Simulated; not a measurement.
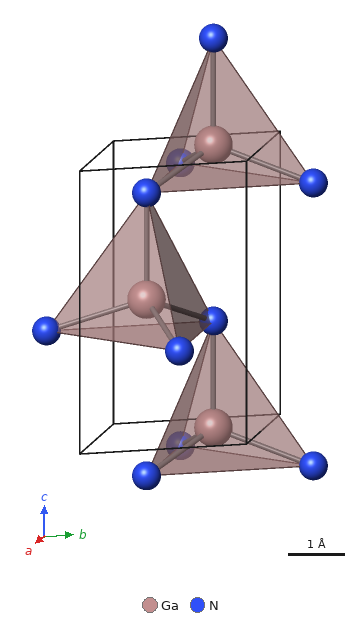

*The structure (polyhedral view of the cell of the calculation, seen slightly off an axis; polyhedra are completed across the faces of the cell). An atom can appear more than once, as a periodic image.*

# GaN: single-point calculation

GaN (P6₃mc, 4 atoms in the cell), computed with DFT, r2SCAN, dispersion d3bj, plane waves, PAW, no spin polarisation.

The structure derives from a Materials Project entry.

### Output
```
Warning: the engine holds no damping parameters fitted to this dispersion correction and functional, so the run takes those fitted to r2scan beside the three-body term, which d3bj leaves out (hamiltonian.dispersion, under Limitations)
Engine: dft, aarch64-unknown-linux-gnu
Pseudopotentials: kind: paw
Pseudopotential: Ga, paw, valence charge 21, recommended cutoff 1300 eV (meta_gga), Ga.paw
Pseudopotential: N, paw, valence charge 5, recommended cutoff 870 eV (normal), N.paw
Functional definition: r2SCAN
  parameter k0 = 0.174
  parameter k1 = 0.065
  parameter a1 = 4.9479
  exchange = r2scan_x(k0 = k0, k1 = k1, a1 = a1)
  correlation = r2scan_c
Crystal: 4 atoms, lattice volume = 45.484 Å³
Basis set: ecut = 1300 eV, 4843 PW (Γ), exchange–correlation on 216×216×360 points (64 copies of the dense FFT grid, shifted against one another)
Bands: 32, of which v1, the nominal top of the filled ones, is band 26 counted from 1 (25 counted from 0)
Symmetry: 12 space group operations
Space group: P63mc (ITA 186), of the structure as read, at distance tolerance 3.6e-5 Å
k-points: 76 of 864 (time reversal used)
Non-local potential: Ga, projectors of the file, l = 0: 3, l = 1: 3, l = 2: 3, l = 3: 2
Non-local potential: N, projectors of the file, l = 0: 2, l = 1: 2, l = 2: 1, l = 3: 1
PAW form: soft (Blöchl's): semilocal exchange-correlation on the pseudo side does not see the compensation charge
PAW frozen core: Ga, regenerated for the run's functional (the file was generated under x = pbe(κ = 0.804, μ = 0.2195149727645171), c = pbe(β = 0.06672455060314922))
PAW frozen core: N, regenerated for the run's functional (the file was generated under x = pbe(κ = 0.804, μ = 0.2195149727645171), c = pbe(β = 0.06672455060314922))
PAW one-centre angular grid: Ga, 590 points (default); XC on 160 Gauss nodes
PAW one-centre angular grid: N, 302 points (default); XC on 160 Gauss nodes
Initial density: superposition of atomic densities (chi_scale 0.1, normalization cell, long waves kept (reshape's long-wave potential 0.00 eV rms))
Initial wavefunctions: pseudopotential atomic-orbital guess
Functional: x = r2scan, c = r2scan; τ floored in thin density (d = 2e-4 eV/Å³)
SCF iter   1: F=—  HF=-17615.750063 eV  |F-HF|=—  |Δ(HF+E_count)|=         —  Δρ=1.06e-1  dr2=4.42e0  dr2_τ=1.45e0  ethr=3.10e-3  ⟨swp⟩=5.1  Hψ=10036  notcnv=0
preconditioner: auto → Resta (q_TF=auto, 2.790 Å⁻¹)  ε∞=4.0  [insulator: Δε(μ)=2.765 eV  Ē_g=19.186 eV  σ=0.020 eV  W_gap=1.00  n_scr=22 (ndim 8)  ℏωp=33.0 eV  f_vac=0.000  D(μ)=0.00/eV (n_scr^D=0)  ε∞_Penn≈4.0]
SCF iter   2: F=—  HF=-17614.985870 eV  |F-HF|=—  |Δ(HF+E_count)|=   7.64e-1  Δρ=3.96e-2  dr2=5.43e-1  dr2_τ=4.35e-1  ethr=3.10e-3  ⟨swp⟩=3.1  Hψ=5023  notcnv=0  defer=149
SCF iter   3: F=—  HF=-17615.139442 eV  |F-HF|=—  |Δ(HF+E_count)|=   1.54e-1  Δρ=1.81e-2  dr2=1.14e-1  dr2_τ=8.99e-3  ethr=1.04e-3  ⟨swp⟩=2.9  Hψ=3079  notcnv=0  defer=73
automatic band count: iteration 3 solves 31 bands in place of 32: the levels show a gap, and the empty bands left out lie too high to hold charge; the band table lists the bands solved (type scf.n_extra_bands for more)
SCF iter   4: F=—  HF=-17615.155038 eV  |F-HF|=—  |Δ(HF+E_count)|=   1.56e-2  Δρ=8.03e-3  dr2=9.87e-3  dr2_τ=1.73e-3  ethr=2.20e-4  ⟨swp⟩=3.0  Hψ=4173  notcnv=0  defer=73
SCF iter   5: F=—  HF=-17615.153225 eV  |F-HF|=—  |Δ(HF+E_count)|=   1.81e-3  Δρ=1.89e-3  dr2=8.35e-4  dr2_τ=3.46e-4  ethr=1.90e-5  ⟨swp⟩=3.2  Hψ=4274  notcnv=0  defer=73
SCF iter   6: F=—  HF=-17615.153552 eV  |F-HF|=—  |Δ(HF+E_count)|=   3.27e-4  Δρ=4.37e-4  dr2=8.23e-5  dr2_τ=2.15e-5  ethr=1.61e-6  ⟨swp⟩=2.0  Hψ=3524  notcnv=0  defer=73
SCF iter   7: F=—  HF=-17615.153687 eV  |F-HF|=—  |Δ(HF+E_count)|=   1.35e-4  Δρ=3.87e-5  dr2=5.75e-7  dr2_τ=2.71e-7  ethr=1.58e-7  ⟨swp⟩=2.0  Hψ=3711  notcnv=0  defer=73
SCF iter   8: F=-17615.153687 eV  HF=-17615.153687 eV  |F-HF|=3.77e-9  |Δ(HF+E_count)|=   3.36e-7  Δρ=1.21e-5  dr2=2.97e-8  dr2_τ=3.85e-9  ethr=1.92e-10  ⟨swp⟩=12.1  Hψ=12676  notcnv=0
SCF 1 converged in 8 iterations: F = -17615.153687 eV  dr2 = 2.97e-8
  greatest PAW one-centre occupation: 0.995 electrons in one spin orbital (limit 2), on the Ga atom at site 1 (counted from 0), in its partial waves of l = 0
```

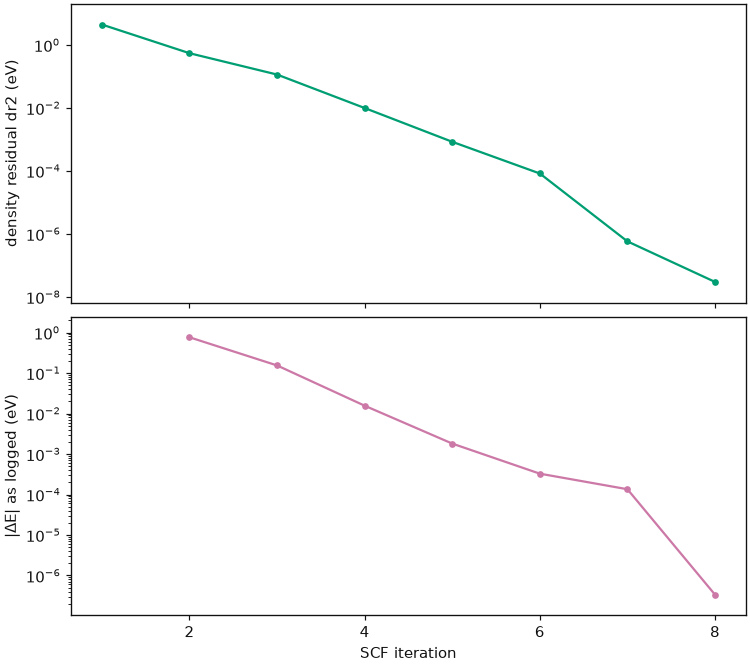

*Convergence of the self-consistent field: density residual dr2 and size of the energy change against the SCF iteration.*

The residual falls at every step.

```
SCF converged after 8 iterations
Free energy (F): -17615.153687 eV
Harris-Foulkes:  -17615.153687 eV  (|F-HF|=3.77e-9)
Internal energy: -17615.153687 eV  (E = F + TS)
E sigma→0 (E₀):  -17615.153687 eV
Fermi energy:    12.076534 eV
--- Per-component energies (eV) ---
  E_band       = -1538.316132
  E_kinetic    = 1916.923178
  E_local      = -17559.408959  (includes V_loc(G=0)·N_el)
  E_nonlocal   = 3653.704020
  E_hartree    = 6610.226213
  E_xc         = -444.407673
  E_vxc        = -656.245504  (∫ρ·V_xc dr)
  E_paw        = -4416.813959  (= ΣΔE_a)
  E_vpaw       = -2164.544235  (= ΣTr[D̂ρ^β])
  E_aug_tail   = 0.000092  (compensation charges beyond the density's cutoff)
  E_vtau       = 50.788639  (kinetic-family band-sum trace: ∫τ·v_τ [+ j·A + Jᵃ·Aᵃ] dr)
  E_ewald      = -7374.216811
  E_disp       = -0.482436  (pairwise vdW)
  E_core_change = -0.677354  (= ΣΔE_core)
  E_smearing   = -0.000000  (= −TS)
  E_closure    = -0.000000  (closes the sum)
  Σ components = -17615.153687   (vs F -17615.153687, Δ=0.00e0)
--- Forces (eV/Å), atoms counted from 1 ---
  atom   1  Ga     0.00000000     0.00000000    -0.00049101
  atom   2  Ga    -0.00000000    -0.00000000    -0.00049101
  atom   3  N      0.00000000     0.00000000     0.00046004
  atom   4  N     -0.00000000    -0.00000000     0.00046004
  max |Σ_I F_I| component: 6.19e-5 eV/Å
--- Stress (GPa, compression-positive) ---
       -1.556580      -0.000000       0.000000
       -0.000000      -1.556580       0.000000
        0.000000       0.000000      -1.579449
  P = ⅓ Tr σ = -1.5642 GPa (-15.642 kbar)
--- Band table (eV; the first three rows and the last of 76) ---
  k-point 0: bands = ["-135.6819", "-135.6818", "-84.7272", "-84.7256", "-84.7213", "-84.7213", "-84.7211", "-84.7211", "-5.9186", "-4.9352", "-2.9923", "-2.9771", "-2.9771", "-2.9107", "-2.9107", "-2.7023", "-2.7023", "-2.6039", "-2.6039", "-1.4638", "3.7051", "9.8260", "9.8260", "10.8562", "10.8920", "10.8920", "13.2610", "15.7385", "20.8656", "21.4971", "21.4971"]
  k-point 1: bands = ["-135.6819", "-135.6818", "-84.7271", "-84.7257", "-84.7213", "-84.7213", "-84.7211", "-84.7211", "-5.8377", "-4.9758", "-2.9752", "-2.9752", "-2.9681", "-2.9175", "-2.9175", "-2.6934", "-2.6934", "-2.6084", "-2.6084", "-1.7231", "4.2061", "9.8942", "9.8942", "10.0580", "10.8174", "10.8174", "13.9322", "15.7919", "20.6585", "21.5256", "21.5256"]
  k-point 2: bands = ["-135.6819", "-135.6819", "-84.7268", "-84.7260", "-84.7213", "-84.7213", "-84.7211", "-84.7211", "-5.6207", "-5.1100", "-2.9678", "-2.9678", "-2.9343", "-2.9343", "-2.8727", "-2.6711", "-2.6711", "-2.6222", "-2.6222", "-2.2297", "5.4272", "8.5802", "10.0828", "10.0828", "10.6159", "10.6159", "14.9733", "15.8701", "20.2312", "20.6644", "21.6704"]
  k-point 75: bands = ["-135.6818", "-135.6818", "-84.7263", "-84.7263", "-84.7221", "-84.7221", "-84.7220", "-84.7220", "-4.7456", "-4.7456", "-2.8440", "-2.8440", "-2.8281", "-2.8281", "-2.6805", "-2.6805", "-2.6612", "-2.6612", "-1.0524", "-1.0524", "4.6462", "4.6462", "6.5965", "6.5965", "9.3694", "9.3694", "17.9323", "17.9323", "18.7731", "18.7731", "20.7614"]
```

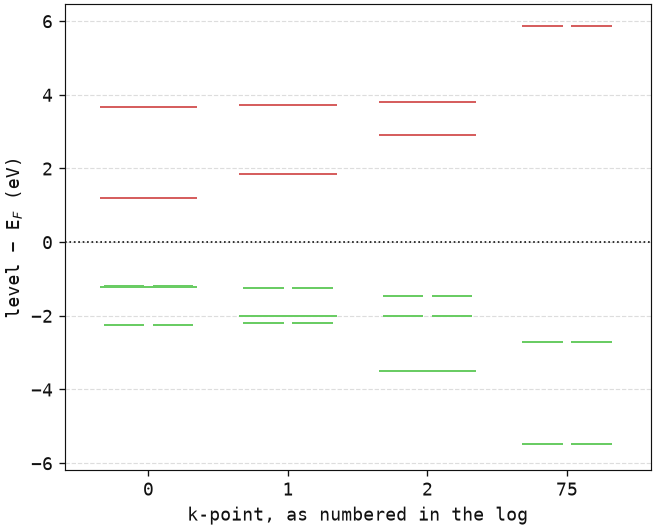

*Kohn–Sham levels near the Fermi level (dotted) at the few k-points that the log prints; levels within 0.02 eV of each other stand side by side.*

Among these points the highest filled and lowest empty levels are 2.37 eV apart, which is the gap on the mesh.

This output came from the following input.

### Input
```yaml
crystal:
  lattice:
    - [3.1830969067, 0.0, 0.0]
    - [-1.5915484534, 2.7566427839, 0.0]
    - [0.0, 0.0, 5.1835829314]
  atoms:
    - { symbol: Ga, position: [0.6666666667, 0.3333333333, 0.4991072758] }
    - { symbol: Ga, position: [0.3333333333, 0.6666666667, 0.9991072758] }
    - { symbol: "N", position: [0.6666666667, 0.3333333333, 0.8758927242] }
    - { symbol: "N", position: [0.3333333333, 0.6666666667, 0.3758927242] }
kpoints:
  mp_grid: { grid: [12, 12, 6] }
hamiltonian:
  xc: r2scan
  dispersion: d3bj
  pseudopotentials: { kind: paw, source: dft }
scf:
  occupations: { method: gaussian, width: 0.02 }
output:
  forces: true
  eigenvalues: true
  stress: true
```

Launched with:
```bash
dft run input.yaml --threads 1 --pin off --max-ram 3072MiB --backend cpu --events-out ev --progress --plain --runs-dir out
```

### Summary

| quantity | value |
| --- | --- |
| outcome | converged |
| space group (tolerance 0.01 Å) | P6₃mc (186) |
| electrons treated | 52 |
| free energy | −17615.1537 eV |
| Fermi energy | 12.077 eV |
| gap on the k-point mesh | 2.37 eV |
| pressure | −1.56 GPa |
| largest force (length of the vector) | under 0.001 eV/Å |
| hardware | 1 thread of Arm Neoverse V2, 24 GiB of memory available, shared host |
| wall time | 88 s |
| peak memory | 1.7 GiB |

Settings chosen away from the usual ones: hamiltonian.dispersion set to d3bj; hamiltonian.pseudopotentials set to {"kind": "paw", "source": "dft"}; basis.ecutwfc removed. Notes on the run: the dispersion correction has no parameters fitted for this combination and takes those fitted for r2SCAN with other terms.
